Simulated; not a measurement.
# MnS: exchange against the Hubbard U, a fit and a prediction

One exchange coupling of MnS was computed for several values of U. Fit a simple law to all rows but one, and predict the row left out.

Program: an electronic-structure code. Level of theory: PBEsol with U = 4 eV on Mn d; plane-wave spin-polarised DFT, collinear, default PAW files, exchange couplings from one run's states. Results are calculated unless marked as measured.

In doubt: warnings of the run leave room for a lower electronic state (in some of the runs), so energies may not be the lowest and differences between runs may mislead.

### Step 1. The structure

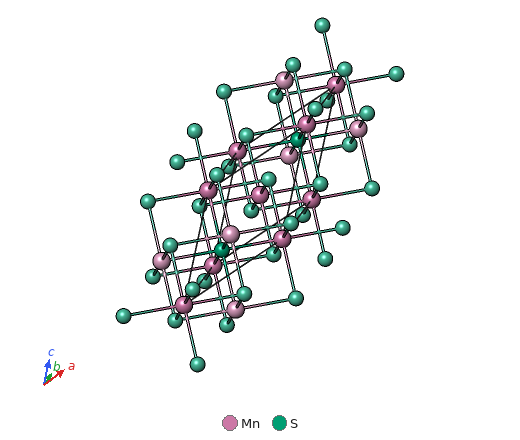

The cell as given, slightly off an axis (manganese pink, sulfur teal). Some periodic images of atoms are drawn too.

### Step 2. The reference run

File input.yaml:

```yaml
crystal:
  lattice:
    - [1.8299960137, 1.0565486912, 5.9418405555]
    - [-1.8299960137, 1.0565486912, 5.9418405555]
    - [0.0, -2.1130973823, 5.9418405555]
  atoms:
    - { symbol: Mn, position: [0.0, 0.0, 0.0], spin: 4.4 }
    - { symbol: Mn, position: [0.5, 0.5, 0.5], spin: -4.4 }
    - { symbol: S, position: [0.74999955, 0.74999955, 0.74999955] }
    - { symbol: S, position: [0.25000045, 0.25000045, 0.25000045] }
magnetization:
  spin_polarized: true
kpoints:
  mp_grid: { grid: [8, 8, 8] }
  band_path:
    path:
      - [0.0, 0.0, 0.0]
      - [0.5, 0.5, 0.5]
      - [0.812254538, 0.187745462, 0.5]
      - [0.5, -0.187745462, 0.187745462]
      - [0.5, 0.0, 0.0]
      - [0.0, 0.0, 0.0]
      - [0.343872731, -0.343872731, 0.0]
    npoints: 11
hamiltonian:
  xc: pbesol
  hubbard:
    sites: [{ species: Mn, l: d, u_eff: 4.0, starting_ns: occupation_matrices }]
    projectors: ortho-atomic
scf:
  occupations: { method: fermi_dirac, width: 0.05 }
  lower_state_search: "off"
output:
  write_bands: true
  eigenstates:
    nscf_kmesh: { grid: [8, 8, 8] }
    top_band: c31
    exchange_couplings: { magnetic: [{ species: Mn }] }
checkpoint:
  read: ground.run
```

Run with:

```
$ dft run input.yaml --threads 4 --pin off --max-ram 8192MiB --backend cpu --events-out ev --progress --plain --runs-dir out
```

Numbers of over 12 decimals in the logs are rounded to 6 here.

The log of the run:

```text
[...]
k-point 1 ↑: bands = [... 17 lower, 8.4048, 8.6268, 9.0504, 9.3427, 12.8575, 13.0022, 13.1807, 13.4508, ... 6 higher]
  k-point 2 ↑: bands = [... 17 lower, 7.3062, 8.1404, 9.0336, 9.0811, 12.6691, 12.8896, 13.4131, 13.5238, ... 6 higher]
  k-point 64 ↓: bands = [... 17 lower, 8.1539, 8.1539, 9.8522, 9.8522, 12.6901, 12.8741, 12.8741, 13.5844, ... 6 higher]
Occupation matrices written to <dir>
[key lines of the parts left out:]
SCF converged after 11 iterations
Magnetization: -0.0000 μB (21.0000 up, 21.0000 down)
Free energy (F): -9507.332599 eV
Fermi energy:    10.920114 eV
```

Wall time 3 min (4 threads of Arm Neoverse V1, shared host); peak memory 1.4 GiB; 12 min of CPU time.

The state is antiferromagnetic, the couplings are taken by the formula for constrained moments, and E = −Σ J_ij e_i·e_j over ordered pairs of unit vectors. The series follows the Mn–Mn pairs at 5.17 Å that are the strongest in this run. The other runs read the same saved state with another U_eff and converge it again.

### Step 3. The series

| U (eV) | J (meV) | mean-field temperature (K) | largest moment (μB) | cheapest rotation on the mesh | gap |
| --- | --- | --- | --- | --- | --- |
| 0 | -6.618 | 294 | 4.10 | not negative | open |
| 2.4 | ? | ? | ? | ? | ? |
| 4 | -2.658 | 108 | 4.38 | not negative | open |
| 5.6 | -1.303 | 48.6 | 4.45 | not negative | open |

The cheapest rotation is the lowest energy of a small turn of the moments; a negative one marks a state that is not the lowest by its couplings. Wanted: J at U = 2.4 eV.

### Step 4. The fit

As a first guess: antiferromagnetic exchange by virtual hops, direct or through an anion, goes as t²/(U + Δ) in its simplest form, with a hopping t and an offset Δ that U does not change. Then 1/|J| is a straight line in U: 1/|J| = a + b U.

| x = U | y = 1/\|J\| | x − x̄ | y − ȳ | fit |
| --- | --- | --- | --- | --- |
| 0 | 0.1511 | -3.20 | -0.280 | 0.1125 |
| 4 | 0.3762 | 0.800 | -0.0554 | 0.5114 |
| 5.6 | 0.7675 | 2.4 | 0.336 | 0.6709 |

With x̄ = 3.200 and ȳ = 0.4316, least squares gives b = Σ(x − x̄)(y − ȳ)/Σ(x − x̄)² = 0.09972 and a = ȳ − b x̄ = 0.1125. At x = 2.4 the line gives y = 0.3518, so J = -2.84 meV.

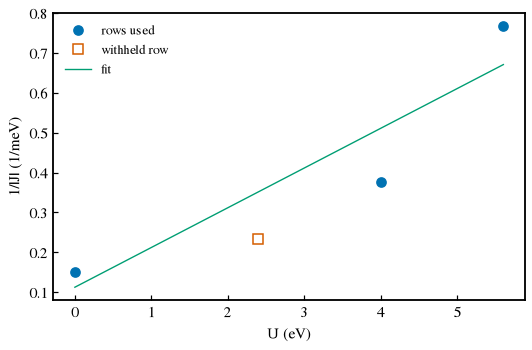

The straight-line fit, with the withheld run beside it.

### Step 5. Summary of results

```json
{
  "J predicted by the fit": "-2.84 meV",
  "J of the withheld run": "-4.28 meV",
  "mean-field temperature of the withheld run": "181 K",
  "largest moment of the withheld run": "4.30 μB",
  "its cheapest rotation and gap": "not negative, open"
}
```

The fit predicts -2.84 meV, and the withheld run gave -4.28 meV: a miss of 34 %. The line holds the rows used within 35 % of J, so this law does not describe the series. No offset Δ is read from this fit. A straight line in J itself holds these rows as well or better (within 6 %), so the series does not single out the hopping form. In 2 of the 4 runs the program gave no Tyablikov temperature (mean unsettled).

What this leaves open: Leaving out the upper third of the empty bands moves the rigid couplings by up to 9.7 % in these runs, a measure of how firm the rows are. Temperatures are mean-field values for classical spins, which lie above the model's own transition. Against total energies, these couplings put the other orders at 0.83 meV («antiferro q=(0,1/2,1/2) +−−+», self-consistent 0.68), 13 meV («antiferro q=(0,0,1/2) +−+−», self-consistent 17), 18 meV («antiferro q=(1/2,1/2,1/2) +−+−», self-consistent 21), 28 meV («antiferro q=(0,1/2,1/2) +−+−», self-consistent 43) and 48 meV («ferro ++», self-consistent 65) a magnetic atom above «antiferro +−» (free energies at a smearing of 0.05 eV; pairs out to 11.5 Å, the last 1 Å of which moves the sums by up to 0.35 meV; q in fractions of the reciprocal vectors of the smallest cell). The cell is a computed entry of a database, at its computed volume; whether it is the phase that this substance takes at low temperature was not checked, so the results belong to this structure alone. The program's own search for lower states was off in the run that this rests on.

[Logs and program files are shortened in this print: banners, set-up blocks, solver, clock and traceback lines can be left out without a mark of their own.]

[Logs are printed without paths, hosts, clocks, repeated set-up lines and the standing remarks that a program may print on its own settings, such as how far it seeks lower states.]

[Hosts, paths, dates, database ids (printed as entryN), source tags and the programs' standing remarks are cut or masked in the printed files.]

[Where a cell is said to come from a database of computed structures, the database is the Materials Project.]
